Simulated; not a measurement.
# Geometry relaxation, with input and output: CH₈Al₂NO₃ (part 1 of 2)

CH₈Al₂NO₃, multiplicity 2, computed with UKS PBE0-D4/def2-SVP.

The input holds or restrains some coordinates.

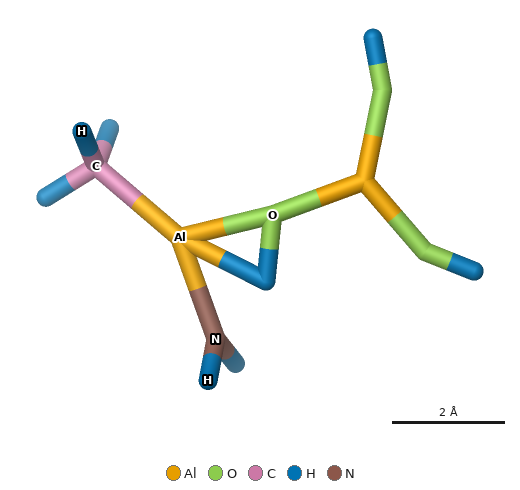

The structure as given in the input (stick view, seen on its broad side). Sticks mark near contacts. Bond lengths as drawn: Al–C 2.02 Å, Al–H 1.75 Å, Al–N 1.93 Å, Al–O 1.66 to 1.77 Å, C–H 1.09 Å, H–N 1.02 Å and H–O 0.95 to 1.20 Å.

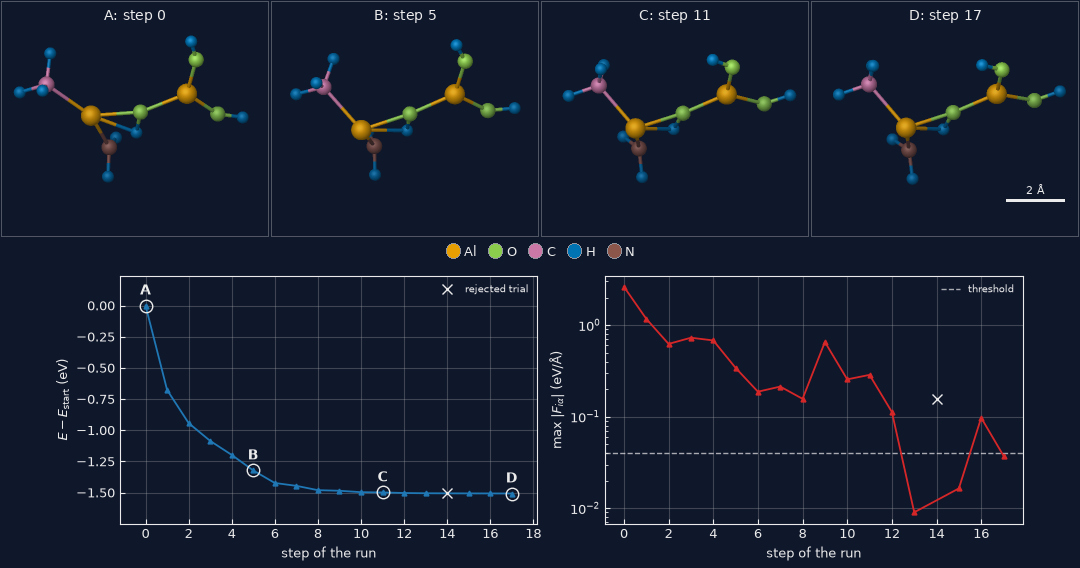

Frames of the restrained relaxation (ball-and-stick view, seen at an oblique angle) above the curves, on which the letters mark them (the first geometry is step 0 here and step 1 in the log).

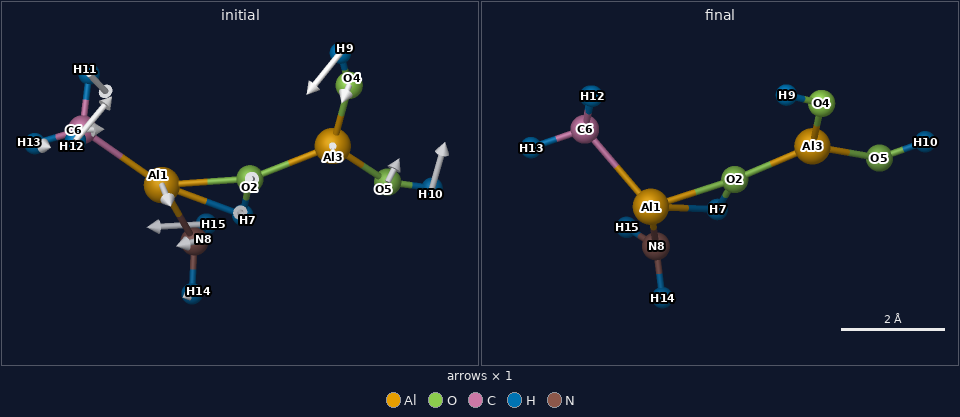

Before (left) and after (right) the restrained relaxation, at one scale (ball-and-stick view, seen at an oblique angle). The white arrows give the displacements, at true length. The largest move after the best rigid fit is that of H15, 1.22 Å. By element the largest moves are H 1.22 Å, Al 0.69 Å, O 0.53 Å, C 0.46 Å, N 0.42 Å. Among the contacts that change: Al1–H7 1.753 → 1.945 Å, Al1–C6 2.021 → 1.980 Å, Al3–O4 1.660 → 1.690 Å, O2–Al3 1.745 → 1.718 Å. Among the angles that change: C6–Al1–H7 165.7° → 118.4°, C6–Al1–N8 145.7° → 111.4°, Al3–O4–H9 158.1° → 126.5°. After 17 geometry steps the energy has fallen by 1.507 eV. Largest force component: 2.6 eV/Å at the start, 0.037 eV/Å at the end. The line search rejected the trial step at point 14 (counted from 0) and went back. (Atoms are counted from 1 in the order of the input.)

The input and output of the run follow.

### The input
```yaml
crystal:
  periodic: [false, false, false]
  atoms:
    - {symbol: Al, position_ang: [-0.551700, -1.107400, 0.348000]}
    - {symbol: O, position_ang: [0.091500, 0.545700, 0.335300]}
    - {symbol: Al, position_ang: [0.730900, 2.068200, -0.230300]}
    - {symbol: O, position_ang: [-0.208200, 3.150400, -1.067800]}
    - {symbol: O, position_ang: [2.349600, 2.203300, 0.147700]}
    - {symbol: C, position_ang: [-2.271900, -1.766900, -0.482200]}
    - {symbol: H, position_ang: [0.908900, -0.229500, 0.760100]}
    - {symbol: N, position_ang: [1.193100, -1.603700, 1.009100]}
    - {symbol: H, position_ang: [-0.978600, 3.502200, -1.488300]}
    - {symbol: H, position_ang: [3.173900, 2.668300, 0.157700]}
    - {symbol: H, position_ang: [-2.354700, -1.555400, -1.551900]}
    - {symbol: H, position_ang: [-3.128500, -1.297600, 0.009900]}
    - {symbol: H, position_ang: [-2.367100, -2.846400, -0.349600]}
    - {symbol: H, position_ang: [1.435200, -1.830200, 1.971400]}
    - {symbol: H, position_ang: [1.977600, -1.901100, 0.431200]}
basis:
  gaussian: {orbitals: def2-SVP}
magnetization: {spin_polarized: true, initial_magnetization: 1}
hamiltonian: {xc: pbe0, dispersion: d4}
relax: {f_tol: 0.04, max_steps: 150, escape_saddle: false, constraints: [{distance: [0, 7]}, {distance: [1, 6]}, {distance: [0, 1]}, {distance: [6, 7]}]}
```

Run as:
```bash
dft run in.yaml --threads 4 --pin off --events-out ev --progress --plain --max-ram 66560MiB --backend cpu
```

### The program's output
```
Functional definition: PBE0
  name "PBE0"
  cite "Adamo & Barone, J. Chem. Phys. 110, 6158 (1999) doi:10.1063/1.478522"
  cite "Perdew, Burke & Ernzerhof, Phys. Rev. Lett. 77, 3865 (1996) doi:10.1103/PhysRevLett.77.3865"
  parent pbe
  parameter a = 0.25
  parameter kappa = 0.804
  parameter beta = 0.06672455060314922
  exchange = (1 - a)*pbe_x(kappa = kappa, mu = beta*pi^2/3) + a*exact_x
  correlation = pbe_c(beta = beta)
1509 factors; integrals over basis functions are off by at most 4.1e-4 eV
mean field evaluation 1: about -21948.0767 eV, gradient 7.3e1 eV
mean field evaluation 2: about -21925.7358 eV, gradient 1.0e2 eV
mean field evaluation 4: about -21968.8991 eV, gradient 5.6e0 eV
mean field evaluation 8: about -21969.0942 eV, gradient 2.5e-1 eV
mean field evaluation 16: about -21969.0991 eV, gradient 2.5e-3 eV
mean field evaluation 32: about -21968.9439 eV, gradient 1.6e0 eV
mean field -21969.09913659 eV, -807.3495020795 hartree, gradient 2.1e-5 eV, S^2 0.751524; 3 other end points of the search recorded, 0 dependent functions left out
the calculation of the forces begins
reference -21969.09917914 eV, -807.3495036431 hartree; 36, 35 occupied and 110, 111 virtual orbitals, 1509 factors
relax step   1: F+E_penalty+E_count = -21969.35732127 eV  Δ(F+E_penalty+E_count) = +0.000e0 eV  max|allowed force component| = 2.626e0 eV/Å  Δτ_max = 0.0000 Å  (64 SCF iters, accepted)
  distance Al 0 - N 7 held at 1.930724 Å   reaction = -5.7643e-1 eV/Å
  distance O 1 - H 6 held at 1.203965 Å   reaction = +4.0889e-1 eV/Å
  distance Al 0 - O 1 held at 1.773868 Å   reaction = -1.7739e0 eV/Å
  distance H 6 - N 7 held at 1.425200 Å   reaction = +1.1683e0 eV/Å
these checks for a lower state are left out or cut short: starts, cluster_reference, orbital_swaps, neighbouring_geometries, increment
1509 factors; integrals over basis functions are off by at most 4.3e-4 eV
mean field -21969.77451629 eV, -807.3743218257 hartree, gradient 1.1e-5 eV, S^2 0.751157; 0 other end points of the search recorded, 0 dependent functions left out
[... from here on the field's lines of each further geometry are left out, up to the last ...]
relax step   2: F+E_penalty+E_count = -21970.03414262 eV  Δ(F+E_penalty+E_count) = -6.768e-1 eV  max|allowed force component| = 1.173e0 eV/Å  Δτ_max = 0.1935 Å  (38 SCF iters, accepted)
relax step   3: F+E_penalty+E_count = -21970.29971885 eV  Δ(F+E_penalty+E_count) = -2.656e-1 eV  max|allowed force component| = 6.242e-1 eV/Å  Δτ_max = 0.1935 Å  (32 SCF iters, accepted)
relax step   4: F+E_penalty+E_count = -21970.44241399 eV  Δ(F+E_penalty+E_count) = -1.427e-1 eV  max|allowed force component| = 7.291e-1 eV/Å  Δτ_max = 0.1937 Å  (31 SCF iters, accepted)
relax step   5: F+E_penalty+E_count = -21970.55485503 eV  Δ(F+E_penalty+E_count) = -1.124e-1 eV  max|allowed force component| = 6.815e-1 eV/Å  Δτ_max = 0.1944 Å  (31 SCF iters, accepted)
relax step   6: F+E_penalty+E_count = -21970.67947802 eV  Δ(F+E_penalty+E_count) = -1.246e-1 eV  max|allowed force component| = 3.415e-1 eV/Å  Δτ_max = 0.1999 Å  (32 SCF iters, accepted)
relax step   7: F+E_penalty+E_count = -21970.77990140 eV  Δ(F+E_penalty+E_count) = -1.004e-1 eV  max|allowed force component| = 1.876e-1 eV/Å  Δτ_max = 0.2000 Å  (31 SCF iters, accepted)
relax step   8: F+E_penalty+E_count = -21970.80269532 eV  Δ(F+E_penalty+E_count) = -2.279e-2 eV  max|allowed force component| = 2.134e-1 eV/Å  Δτ_max = 0.1335 Å  (31 SCF iters, accepted)
relax step   9: F+E_penalty+E_count = -21970.83742959 eV  Δ(F+E_penalty+E_count) = -3.473e-2 eV  max|allowed force component| = 1.568e-1 eV/Å  Δτ_max = 0.2000 Å  (31 SCF iters, accepted)
relax step  10: F+E_penalty+E_count = -21970.84219386 eV  Δ(F+E_penalty+E_count) = -4.764e-3 eV  max|allowed force component| = 6.551e-1 eV/Å  Δτ_max = 0.1891 Å  (31 SCF iters, accepted)
relax step  11: F+E_penalty+E_count = -21970.85352325 eV  Δ(F+E_penalty+E_count) = -1.133e-2 eV  max|allowed force component| = 2.558e-1 eV/Å  Δτ_max = 0.0365 Å  (33 SCF iters, accepted)
relax step  12: F+E_penalty+E_count = -21970.85560899 eV  Δ(F+E_penalty+E_count) = -2.086e-3 eV  max|allowed force component| = 2.864e-1 eV/Å  Δτ_max = 0.1964 Å  (31 SCF iters, accepted)
relax step  13: F+E_penalty+E_count = -21970.86014928 eV  Δ(F+E_penalty+E_count) = -4.540e-3 eV  max|allowed force component| = 1.127e-1 eV/Å  Δτ_max = 0.0697 Å  (32 SCF iters, accepted)
relax step  14: F+E_penalty+E_count = -21970.86216029 eV  Δ(F+E_penalty+E_count) = -2.011e-3 eV  max|allowed force component| = 9.033e-3 eV/Å  Δτ_max = 0.0591 Å  (32 SCF iters, accepted)
relax step  15: F+E_penalty+E_count = -21970.86192766 eV  Δ(F+E_penalty+E_count) = +2.326e-4 eV  max|allowed force component| = 1.562e-1 eV/Å  Δτ_max = 0.1348 Å  (31 SCF iters, rejected (line search))
relax step  16: F+E_penalty+E_count = -21970.86341084 eV  Δ(F+E_penalty+E_count) = -1.251e-3 eV  max|allowed force component| = 1.647e-2 eV/Å  Δτ_max = 0.0658 Å  (33 SCF iters, accepted)
relax step  17: F+E_penalty+E_count = -21970.86369885 eV  Δ(F+E_penalty+E_count) = -2.880e-4 eV  max|allowed force component| = 9.744e-2 eV/Å  Δτ_max = 0.0976 Å  (30 SCF iters, accepted)
the calculation of the forces begins
reference -21970.59637968 eV, -807.4045247483 hartree; 36, 35 occupied and 110, 111 virtual orbitals, 1509 factors
relax step  18: F+E_penalty+E_count = -21970.86423661 eV  Δ(F+E_penalty+E_count) = -5.378e-4 eV  max|allowed force component| = 3.741e-2 eV/Å  Δτ_max = 0.0114 Å  (27 SCF iters, accepted)
  distance Al 0 - N 7 held at 1.930724 Å   reaction = -3.1001e-1 eV/Å
  distance O 1 - H 6 held at 1.203965 Å   reaction = +2.2327e-1 eV/Å
  distance Al 0 - O 1 held at 1.773868 Å   reaction = -1.8789e0 eV/Å
  distance H 6 - N 7 held at 1.425200 Å   reaction = +1.0729e0 eV/Å
1509 factors; integrals over basis functions are off by at most 5.2e-4 eV
mean field evaluation 160: about -21970.5686 eV, gradient 7.0e-1 eV
mean field -21970.59634080 eV, -807.4045233194 hartree, gradient 1.2e-5 eV, S^2 0.751078; 1 other end points of the search recorded, 0 dependent functions left out
the calculation of the forces begins
reference -21970.59637968 eV, -807.4045247483 hartree; 36, 35 occupied and 110, 111 virtual orbitals, 1509 factors
Total energy: -21970.86427549 eV, -807.4143697375 hartree
Atom 0 at    -0.754572    -0.746061     0.880881 Å, force    -1.536996    -1.031788     0.648576 eV/Å
Atom 1 at     0.448396     0.394147     0.248900 Å, force     1.395923     1.023797    -0.630331 eV/Å
Atom 2 at     0.808692     2.001803    -0.237102 Å, force    -0.005932     0.006052    -0.018963 eV/Å
Atom 3 at    -0.399071     3.109607    -0.648820 Å, force     0.002157    -0.005242     0.007913 eV/Å
Atom 4 at     2.444731     2.419655    -0.299246 Å, force    -0.012427    -0.000249     0.002360 eV/Å
Atom 5 at    -1.887841    -1.508631    -0.553177 Å, force    -0.007777    -0.019025    -0.031603 eV/Å
Atom 6 at     1.149175    -0.539738     0.542669 Å, force    -0.352450    -0.754700     0.436259 eV/Å
Atom 7 at     0.844921    -1.794217     1.146744 Å, force     0.475489     0.762617    -0.447026 eV/Å
Atom 8 at    -1.344619     2.954429    -0.630993 Å, force     0.020269    -0.004189     0.005679 eV/Å
Atom 9 at     2.774400     3.280185    -0.561292 Å, force    -0.001739    -0.002958    -0.000775 eV/Å
Atom 10 at    -1.268713    -1.831581    -1.412185 Å, force    -0.031774     0.008584     0.027614 eV/Å
Atom 11 at    -2.629712    -0.784445    -0.933713 Å, force     0.037407    -0.029669     0.017123 eV/Å
Atom 12 at    -2.454037    -2.388141    -0.199358 Å, force     0.024045     0.035042    -0.014581 eV/Å
Atom 13 at     1.251139    -1.937434     2.068680 Å, force    -0.003684     0.010081    -0.010198 eV/Å
Atom 14 at     1.017112    -2.629679     0.588311 Å, force    -0.002510     0.001648     0.007954 eV/Å
Dipole moment:     0.356970     0.106087    -0.099305 e Å
```

### Trajectory as extended XYZ (Å, eV, eV/Å), 15 of the 18 frames kept, from step=1 to step=18
```
15
Properties=species:S:1:pos:R:3:forces:R:3 step=1 energy=-21969.35732
Al   -0.5517   -1.1074    0.3480   -3.0556  -1.6197   2.4418
O     0.0915    0.5457    0.3353    1.1555   0.4202  -0.8464
Al    0.7309    2.0682   -0.2303   -0.1849  -0.3693   0.0102
O    -0.2082    3.1504   -1.0678    0.3924   0.1386   0.0951
O     2.3496    2.2033    0.1477   -0.1537  -0.2097   0.1016
C    -2.2719   -1.7669   -0.4822    1.1650   0.2263  -0.7761
H     0.9089   -0.2295    0.7601    1.1423   0.0806   0.7412
N     1.1931   -1.6037    1.0091    0.0007   1.2559  -1.3197
H    -0.9786    3.5022   -1.4883   -0.2447  -0.0253  -0.0236
H     3.1739    2.6683    0.1577    0.0991   0.2961  -0.0854
H    -2.3547   -1.5554   -1.5519   -0.2095  -0.0218  -0.5187
H    -3.1285   -1.2976    0.0099    0.0779   0.2589   0.3148
H    -2.3671   -2.8464   -0.3496    0.0430  -0.3618   0.0912
H     1.4352   -1.8302    1.9714   -0.5408   0.0220  -0.0035
H     1.9776   -1.9011    0.4312    0.3133  -0.0910  -0.2226
15
Properties=species:S:1:pos:R:3:forces:R:3 step=2 energy=-21970.03414
Al   -0.6318   -1.0906    0.5234   -2.2701  -1.5728   1.2324
O     0.1018    0.5102    0.3091    1.2703   1.4396  -0.6161
Al    0.7391    2.0353   -0.2676   -0.4346  -0.5343   0.2609
O    -0.2029    3.1449   -1.0673    0.2988   0.1351  -0.0016
O     2.3490    2.1958    0.1404   -0.0168  -0.1541   0.0419
C    -2.2417   -1.7653   -0.5107    0.7589   0.2465  -0.1133
H     0.9429   -0.1937    0.8058    0.5738  -0.5573  -0.0627
N     1.1767   -1.5886    0.9809    0.4778   0.9897  -0.3558
H    -0.9809    3.5019   -1.4767   -0.0730  -0.1267   0.0515
H     3.1642    2.6836    0.1604   -0.1109   0.1668  -0.1049
H    -2.3544   -1.5586   -1.5856    0.0697   0.0142  -0.1608
H    -3.0891   -1.2883    0.0084    0.0267   0.0314   0.0293
H    -2.3497   -2.8489   -0.3562    0.0301  -0.1032   0.0265
H     1.4134   -1.8440    1.9426   -0.3471  -0.0260  -0.2073
H     1.9633   -1.8936    0.3935   -0.2537   0.0511  -0.0198
15
Properties=species:S:1:pos:R:3:forces:R:3 step=3 energy=-21970.29972
Al   -0.6972   -1.0484    0.7005   -1.6729  -1.5123   0.1958
O     0.1111    0.4791    0.3007    1.3332   2.1468  -0.4894
Al    0.7212    2.0204   -0.2612   -0.4744  -0.6242   0.2326
O    -0.2082    3.1377   -1.0628    0.1992   0.1845  -0.0375
O     2.3337    2.1927    0.1306    0.1074  -0.1273   0.0737
C    -2.1869   -1.7424   -0.5058    0.3455   0.1908   0.4240
H     1.0000   -0.1759    0.7807   -0.0622  -0.9948  -0.2743
N     1.1393   -1.5823    0.9648    0.9061   0.5843   0.1942
H    -0.9900    3.4867   -1.4739   -0.0387  -0.1528   0.0682
H     3.1390    2.7005    0.1294   -0.1993   0.1072  -0.1049
H    -2.2514   -1.5366   -1.5900    0.2204   0.0516   0.0881
H    -3.0747   -1.2820   -0.0263    0.0301  -0.0654  -0.1665
H    -2.3061   -2.8308   -0.3524    0.0591   0.0475  -0.0316
H     1.3816   -1.8782    1.9174   -0.1313   0.0556  -0.3072
H     1.8887   -1.9407    0.3485   -0.6221   0.1086   0.1349
```

Run time: the PBE0-D4/def2-SVP run behind this (15 atoms in its input) needed 78 s on 4 threads of AMD EPYC 7R13. The host was shared, so the time is rough. The program was a development build.
